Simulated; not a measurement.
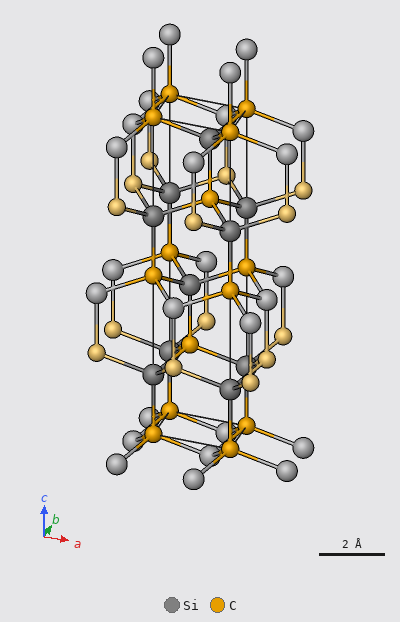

Figure 1. The input geometry (ball-and-stick view of the cell of the calculation, seen at an oblique angle; neighbours outside the cell are drawn fainter). Near neighbours in the crystal (not all of them lie inside the picture): Si has 4 C at 1.88 to 1.89 Å; C has 4 Si at 1.88 to 1.89 Å.

Run report: SiC, single-point calculation

SiC (P6₃mc, 8 atoms in the cell), computed with DFT PBE, scalar-relativistic, plane waves, PAW, no spin polarisation.

The structure derives from a Materials Project entry.

Input file:
```yaml
crystal:
  lattice:
    - [3.07569415, 0.0, 0.0]
    - [-1.53784707, 2.66362927, 0.0]
    - [0.0, 0.0, 10.07064648]
  atoms:
    - { symbol: Si, position: [0.66666667, 0.33333333, 0.93784198] }
    - { symbol: Si, position: [0.33333333, 0.66666667, 0.43784198] }
    - { symbol: Si, position: [0.0, 0.0, 0.68789438] }
    - { symbol: Si, position: [0.0, 0.0, 0.18789438] }
    - { symbol: C, position: [0.66666667, 0.33333333, 0.74980259] }
    - { symbol: C, position: [0.33333333, 0.66666667, 0.24980259] }
    - { symbol: C, position: [0.0, 0.0, 0.50046005] }
    - { symbol: C, position: [0.0, 0.0, 0.00046005] }
basis:
  ecutwfc: 420
kpoints:
  mp_grid: { grid: [6, 6, 2] }
hamiltonian:
  xc: pbe
scf:
  occupations: { method: gaussian, width: 0.1 }
output:
  forces: true
  stress: true
  eigenvalues: true
```

Run on 4 threads of Intel Xeon (Granite Rapids), 192 GiB of memory available, shared host.

Launch command:
```bash
dft run input.yaml --threads 4 --pin off --max-ram 8192MiB --backend cpu --events-out ev --progress --plain --runs-dir out
```

Log:
```
Engine: dft, x86_64-unknown-linux-gnu
Pseudopotentials: kind: paw
Pseudopotential: Si, paw, valence charge 4, recommended cutoff 420 eV (normal), Si.paw
Pseudopotential: C, paw, valence charge 4, recommended cutoff 420 eV (normal), C.paw
Functional definition: PBE
  parameter kappa = 0.804
  parameter beta = 0.06672455060314922
  exchange = pbe_x(kappa = kappa, mu = beta*pi^2/3)
  correlation = pbe_c(beta = beta)
Crystal: 8 atoms, lattice volume = 82.504 Å³
Basis set: ecut = 420 eV, 1605 PW (Γ), exchange–correlation on 48×48×144 points (8 copies of the dense FFT grid, shifted against one another)
Bands: 24, of which v1, the nominal top of the filled ones, is band 16 counted from 1 (15 counted from 0)
Symmetry: 12 space group operations
Space group: P63mc (ITA 186), of the structure as read, at distance tolerance 4.4e-5 Å
k-points: 14 of 72
Non-local potential: Si, projectors of the file, l = 0: 2, l = 1: 2, l = 2: 2
Non-local potential: C, projectors of the file, l = 0: 2, l = 1: 2, l = 2: 1
PAW form: soft (Blöchl's): semilocal exchange-correlation on the pseudo side does not see the compensation charge
PAW one-centre angular grid: Si, 110 points (default); XC on 64 Gauss nodes
PAW one-centre angular grid: C, 110 points (default); XC on 64 Gauss nodes
Initial density: superposition of atomic densities (neutral atoms: chi_scale 0, normalization atom), corrected by the library's trained network
Initial wavefunctions: pseudopotential atomic-orbital guess
Functional: x = pbe(κ = 0.804, μ = 0.2195149727645171), c = pbe(β = 0.06672455060314922)
SCF iter   1: F=—  HF=-3548.606007 eV  |F-HF|=—  |Δ(HF+E_count)|=         —  Δρ=2.49e-3  dr2=5.24e-3  ethr=1.77e-3  ⟨swp⟩=6.1  Hψ=1881  notcnv=0
preconditioner: auto → none  [insulator: Δε(μ)=2.199 eV  Ē_g=11.968 eV  σ=0.100 eV  W_gap=1.00  n_scr=6 (ndim 8)  ℏωp=23.1 eV  f_vac=0.000  D(μ)=0.00/eV (n_scr^D=0)  ε∞_Penn≈4.7]
SCF iter   2: F=—  HF=-3548.605987 eV  |F-HF|=—  |Δ(HF+E_count)|=   2.02e-5  Δρ=7.46e-4  dr2=2.10e-4  ethr=1.64e-5  ⟨swp⟩=2.3  Hψ=639  notcnv=0  defer=2
SCF iter   3: F=—  HF=-3548.606198 eV  |F-HF|=—  |Δ(HF+E_count)|=   2.12e-4  Δρ=3.03e-4  dr2=3.14e-5  ethr=6.57e-7  ⟨swp⟩=2.4  Hψ=532  notcnv=0
automatic band count: iteration 3 solves 22 bands in place of 24: the levels show a gap, and the empty bands left out lie too high to hold charge; the band table lists the bands solved (type scf.n_extra_bands for more)
SCF iter   4: F=—  HF=-3548.606167 eV  |F-HF|=—  |Δ(HF+E_count)|=   3.19e-5  Δρ=5.05e-5  dr2=4.31e-6  ethr=9.80e-8  ⟨swp⟩=2.1  Hψ=518  notcnv=0
SCF iter   5: F=—  HF=-3548.606167 eV  |F-HF|=—  |Δ(HF+E_count)|=   8.13e-9  Δρ=1.62e-5  dr2=1.71e-7  ethr=1.35e-8  ⟨swp⟩=2.0  Hψ=443  notcnv=0
SCF iter   6: F=-3548.606167 eV  HF=-3548.606167 eV  |F-HF|=9.24e-9  |Δ(HF+E_count)|=   2.22e-7  Δρ=3.64e-6  dr2=6.75e-9  ethr=3.13e-10  ⟨swp⟩=7.1  Hψ=1361  notcnv=0
SCF 1 converged in 6 iterations: F = -3548.606167 eV  dr2 = 6.75e-9
  greatest PAW one-centre occupation: 0.646 electrons in one spin orbital (limit 2), on the C atom at site 5 (counted from 0), in its partial waves of l = 0
SCF converged after 6 iterations
Free energy (F): -3548.606167 eV
Harris-Foulkes:  -3548.606167 eV  (|F-HF|=9.24e-9)
Internal energy: -3548.606167 eV  (E = F + TS)
E sigma→0 (E₀):  -3548.606167 eV
Fermi energy:    10.702786 eV
--- Per-component energies (eV) ---
  E_band       = 115.888670
  E_kinetic    = 543.757526
  E_local      = -418.624141  (includes V_loc(G=0)·N_el)
  E_nonlocal   = 207.466825
  E_hartree    = 129.035096
  E_xc         = -422.298961
  E_vxc        = -437.858309  (∫ρ·V_xc dr)
  E_paw        = -2448.421260  (= ΣΔE_a)
  E_vpaw       = -36.923222  (= ΣTr[D̂ρ^β])
  E_aug_tail   = 0.000057  (compensation charges beyond the density's cutoff)
  E_ewald      = -1139.521310
  E_smearing   = -0.000000  (= −TS)
  E_closure    = -0.000000  (closes the sum)
  Σ components = -3548.606167   (vs F -3548.606167, Δ=0.00e0)
--- Forces (eV/Å), atoms counted from 1 ---
  atom   1  Si     0.00000000     0.00000000     0.00038562
  atom   2  Si     0.00000000     0.00000000     0.00038562
  atom   3  Si    -0.00000000    -0.00000000     0.00670418
  atom   4  Si     0.00000000     0.00000000     0.00670418
  atom   5  C      0.00000000     0.00000000    -0.00121422
  atom   6  C     -0.00000000     0.00000000    -0.00121422
  atom   7  C      0.00000000     0.00000000    -0.00588388
  atom   8  C      0.00000000    -0.00000000    -0.00588388
  max |Σ_I F_I| component: 1.66e-5 eV/Å
--- Stress (GPa, compression-positive) ---
        4.025749       0.000000       0.000000
        0.000000       4.025749       0.000000
       -0.000000       0.000000       3.753040
  P = ⅓ Tr σ = 3.9348 GPa (39.348 kbar)
--- Band table (eV; the first three rows and the last of 14) ---
  k-point 0: bands = ["-5.9167", "-4.7368", "-4.6998", "-2.3391", "0.9610", "5.2022", "5.2434", "8.4044", "8.4044", "8.8657", "8.8657", "9.0079", "9.0079", "9.5392", "9.5917", "9.5917", "14.6998", "15.2785", "15.8932", "15.9238", "16.5819", "16.5819"]
  k-point 1: bands = ["-5.6115", "-5.6115", "-3.3600", "-3.3600", "2.4734", "2.4734", "8.0449", "8.0449", "8.5483", "8.5483", "8.5483", "8.5483", "9.3852", "9.3852", "9.3852", "9.3852", "14.9083", "14.9083", "16.3668", "16.3668", "16.6704", "16.6704"]
  k-point 2: bands = ["-5.4359", "-4.2733", "-4.2338", "-1.9397", "1.3956", "5.2189", "5.2856", "6.2957", "7.1558", "7.3048", "7.6721", "8.0620", "8.3657", "8.4272", "9.2060", "9.3454", "14.3729", "15.0598", "15.3370", "16.4075", "16.7456", "17.0469"]
  k-point 13: bands = ["-1.3047", "-1.3047", "-1.2273", "-1.2273", "2.2154", "2.2154", "2.5268", "2.5268", "3.8393", "3.8393", "4.5641", "4.5641", "6.8363", "6.8363", "7.1386", "7.1386", "12.8315", "12.8315", "16.2794", "16.2794", "16.3094", "16.3094"]
```

Summary:

```json
{"quantity": "outcome", "value": "converged"}
{"quantity": "space group (tolerance 0.01 Å)", "value": "P6₃mc (186)"}
{"quantity": "electrons treated", "value": "32"}
{"quantity": "free energy", "value": "−3548.6062 eV"}
{"quantity": "Fermi energy", "value": "10.703 eV"}
{"quantity": "gap on the k-point mesh", "value": "2.22 eV"}
{"quantity": "pressure", "value": "3.93 GPa"}
{"quantity": "largest force (length of the vector)", "value": "0.007 eV/Å"}
{"quantity": "peak memory", "value": "0.37 GiB"}
```

The PBE single point behind this (8 atoms in its input) took 0.47 s (wall time) on 4 threads of Intel Xeon 6975P-C (Granite Rapids). The machine was shared, so the time is rough. The program was a development build.
